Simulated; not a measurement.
# Heat capacity of AgI from its phonons

AgI, cubic, space group F4̄3m (No. 216), with a = 6.348 Å. The phonons behind the curve were computed with LDA from force constants that density-functional perturbation theory gave on 4 × 4 × 4 wavevectors (a plane-wave cutoff of 420 eV and 12 × 12 × 12 k-points), at the computed lattice constants.

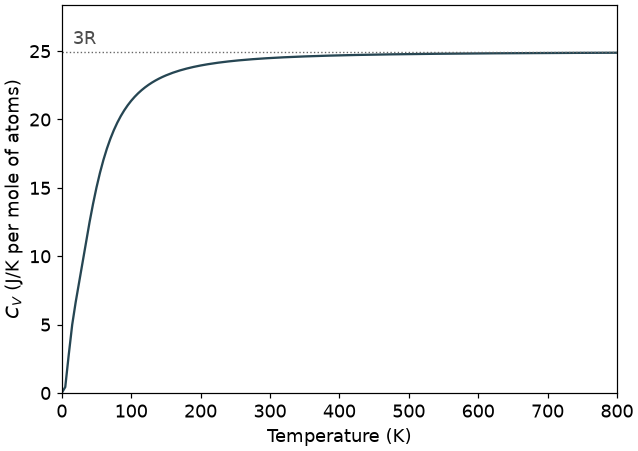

At 300 K the heat capacity is 24.5 J/K per mole of atoms, 98 % of the classical 3R = 24.9. Half of 3R is reached at 40 K and 90 % at 123 K. The highest phonon frequency is 138 cm⁻¹, which corresponds to 199 K: far below that temperature the stiffest modes are hardly excited. The calculation is harmonic and at constant volume, so a measured heat capacity at constant pressure lies somewhat higher at high temperature.

Cost of the run (DFPT phonons, LDA, AgI, 2 atoms, k-mesh 12×12×12, cutoff 420 eV, q-mesh 4×4×4): 5.5 min of wall time on 4 threads of AMD EPYC 7R13 (Zen 3), shared host.
